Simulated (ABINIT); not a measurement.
# GaS (P6_3/mmc): G0W0 in ABINIT against the screening cutoff in the self-energy, part 2 of 2

How does the gap of GaS (P6_3/mmc) converge in the screening cutoff in the self-energy?

ABINIT 10.8.3; PBE and many-body steps on it, plane waves. Known limits of the many-body steps: not at the basis limit; exchange with frozen shells missing; no spin-orbit coupling; coarse k mesh.

So far. Step 5 (2.3 Ha): The gap on the mesh goes from 1.65 eV to 2.46 eV, a correction of +0.81 eV. Step 6 (3.2 Ha): Against the run before, the gap moves by +0.045 eV.

### 7. 4.9 Ha

Level of this step: G0W0 on PBE, plane waves, norm-conserving pseudopotentials (ABINIT).

Input file run.abi:

```
acell 3*1.0 Angstrom
rprim 
  3.585000000019 -0.000000000004 0.000000000000
  -1.792500000006 3.104701072586 0.000000000000
  0.000000000000 0.000000000000 15.500000000000
ntypat 2
znucl 31 16
natom 8
typat 1 1 1 1 2 2 2 2
xred 
  0.333333333333 0.666666666667 0.170000000000
  0.666666666667 0.333333333333 0.670000000000
  0.333333333333 0.666666666667 0.330000000000
  0.666666666667 0.333333333333 0.830000000000
  0.333333333333 0.666666666667 0.600000000000
  0.666666666667 0.333333333333 0.100000000000
  0.333333333333 0.666666666667 0.900000000000
  0.666666666667 0.333333333333 0.400000000000
pp_dirpath "pseudos"
pseudos "Ga.upf, S.upf"
ecut 36
ngkpt 3 3 1
nshiftk 1
shiftk 0 0 0
kptopt 1
chksymbreak 0
istwfk *1
occopt 1
irdwfk 1
optdriver 4
nband 429
gwcalctyp 0
ecutsigx 36
symsigma 1
nkptgw 1
kptgw 
  0.0000000000 0.0000000000 0.0000000000
bdgw 
  36 40
ecuteps 4.9
irdscr 1
ppmodel 1
indata_prefix "in"
outdata_prefix "out"
tmpdata_prefix "tmp"
```

Launch:

```bash
OMP_NUM_THREADS=1 mpirun -n 8 abinit run.abi > log
```

The program printed:

```text
.Version 10.8.3 of ABINIT. v10.8.2 released Aug 2026.

 Symmetries : space group P6_3/m m c (#194); Bravais hP (primitive hexag.)
[... echo of the input left out ...]
== DATASET  1 ==================================================================
-   mpi_nproc: 8, omp_nthreads: 1 (-1 if OMP is not activated)

--- !DatasetInfo
iteration_state: {dtset: 1, }
dimensions: {natom: 8, nkpt: 3, mband: 429, nsppol: 1, nspinor: 1, nspden: 1, mpw: 12039, }
cutoff_energies: {ecut:  36.0, pawecutdg:  -1.0, }
[...]
38   3.710 -13.127 -15.447   1.353   0.781  -0.280 -13.882  -0.755   2.955
       39   5.361 -12.227  -7.850  -4.225   0.793  -0.261 -12.106   0.121   5.482
       40   6.061 -12.630  -8.049  -4.319   0.788  -0.269 -12.423   0.207   6.268

== END DATASET(S) ==============================================================
================================================================================

 -outvars: echo values of variables after computation  --------
           etotal      0.0000000000E+00
            nband         429
             nkpt           3
          spgroup         194
 [... the other variables as echoed above ...]

 Calculation completed.
```

It took 29 s on 8 MPI ranks of AMD EPYC 7R43, shared host; peak memory 3.2 GiB.

Numbers from this step:

- G0W0 gap on the points computed: 2.527 eV
- starting gap on the mesh: 1.651 eV
- k of the valence top: 0, 0, 0
- k of the conduction bottom: 0, 0, 0
- least direct G0W0 gap on the computed points: 2.527 eV

Against the run before, the gap moves by +0.017 eV.

### 8. 6.5 Ha

Changes to run.abi since step 7:

```diff
@@ -39,3 +39,3 @@
   36 40
-ecuteps 4.9
+ecuteps 6.5
 irdscr 1
```

The program printed:

```text
.Version 10.8.3 of ABINIT. v10.8.2 released Aug 2026.

 Symmetries : space group P6_3/m m c (#194); Bravais hP (primitive hexag.)
[... echo of the input left out ...]
== DATASET  1 ==================================================================
-   mpi_nproc: 8, omp_nthreads: 1 (-1 if OMP is not activated)

--- !DatasetInfo
iteration_state: {dtset: 1, }
dimensions: {natom: 8, nkpt: 3, mband: 429, nsppol: 1, nspinor: 1, nspden: 1, mpw: 12039, }
cutoff_energies: {ecut:  36.0, pawecutdg:  -1.0, }
[...]
38   3.710 -13.127 -15.447   1.320   0.780  -0.282 -13.907  -0.780   2.930
       39   5.361 -12.227  -7.850  -4.250   0.792  -0.262 -12.126   0.101   5.462
       40   6.061 -12.630  -8.049  -4.340   0.788  -0.270 -12.441   0.190   6.251

== END DATASET(S) ==============================================================
================================================================================

 -outvars: echo values of variables after computation  --------
           etotal      0.0000000000E+00
            nband         429
             nkpt           3
          spgroup         194
 [... the other variables as echoed above ...]

 Calculation completed.
```

The job ended after 55 s (8 MPI ranks; peak memory 4 GiB).

This step gave:

| Item | Value |
| --- | --- |
| G0W0 gap on the points computed | 2.532 eV |
| starting gap on the mesh | 1.651 eV |
| k of the valence top | 0, 0, 0 |
| k of the conduction bottom | 0, 0, 0 |
| least direct G0W0 gap on the computed points | 2.532 eV |

Against the run before, the gap moves by +0.005 eV.

### 9. Side by side

Times are wall times on 8 MPI ranks of AMD EPYC 7R43, shared host, good to a factor of about two. A run's time includes the screening step that it read.

```csv
run,mesh,bands,screening cutoff (eV),DFT gap (eV),gap on the mesh (eV),direct (eV),ε∞ used,time
0.7 Ha,3×3×1,429,19,1.651,2.594,2.594,9.69,3.9 min
1.3 Ha,3×3×1,429,35.4,1.651,2.398,2.398,9.69,3.9 min
2.3 Ha,3×3×1,429,62.6,1.651,2.465,2.465,9.69,4 min
3.2 Ha,3×3×1,429,87.1,1.651,2.510,2.510,9.69,4 min
4.9 Ha,3×3×1,429,133.3,1.651,2.527,2.527,9.69,4.3 min
6.5 Ha,3×3×1,429,176.9,1.651,2.532,2.532,9.69,4.7 min
```

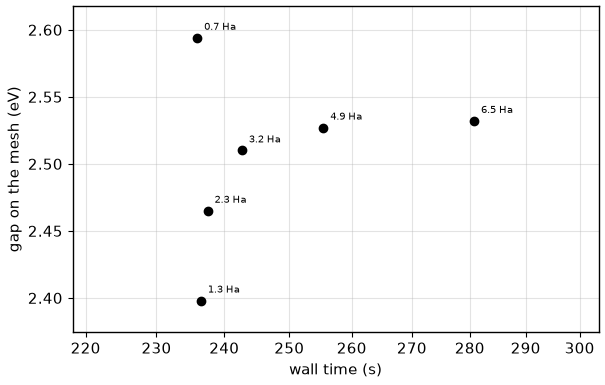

Result against wall time.

### 10. Summary of results

```yaml
0p7_ha: 2.594 eV
1p3_ha: 2.398 eV
2p3_ha: 2.465 eV
3p2_ha: 2.510 eV
4p9_ha: 2.527 eV
6p5_ha: 2.532 eV
known_limits: not at the basis limit; exchange with frozen shells missing; no spin-orbit coupling; coarse k mesh
```

The setting moved: screening cutoff in the self-energy. From 0.7 Ha to 6.5 Ha the gap moves by −0.06 eV, not steadily: it passes through 2.40 eV. It holds to 0.03 eV from 3.2 Ha on. Bands and screening cutoff are coupled, so a series along one setting does not show full convergence. Bands and cutoff are finite, so the gap is not at the basis limit. The miss can reach some tenths of an eV and take either sign; the mesh is an error of its own. In the G0W0 runs levels were corrected at 1 k point alone, so a gap called «on the mesh» is the least over those, and an edge elsewhere would be missed. The 3×3×1 mesh is coarse for this cell, which bears on the long-range parts of exchange and screening. The norm-conserving file of at least one element keeps a d shell over frozen s and p shells of the same row. Exchange with those shells is missing from the self-energy, an error of 0.3 to 0.9 eV in cases checked, whose sign depends on which edge lies on those atoms. The many-body steps are scalar-relativistic: spin-orbit coupling is not in them.

[Paths, hosts, dates, memory and timing lines, banners, echoed tables and standing remarks are left out of the program output.]

[Logs are printed without paths, hosts, clocks, repeated set-up lines and the standing remarks that a program may print on its own settings, such as how far it seeks lower states.]

[Runs of the session that timed out or met a known fault of the program may be left out.]

[Hosts, paths, dates, database ids (printed as entryN), source tags and the programs' standing remarks are cut or masked in the printed files.]

[G0W0 gaps are taken among the corrected bands and points alone; a level outside them can change the order at an edge.]

[Where the unnamed code stands beside ABINIT at settings called matched, ABINIT's density can come from a denser mesh and the files from another edition; pairs whose starting gaps differed by over 0.03 eV were left out, so agreement reads better than it is.]
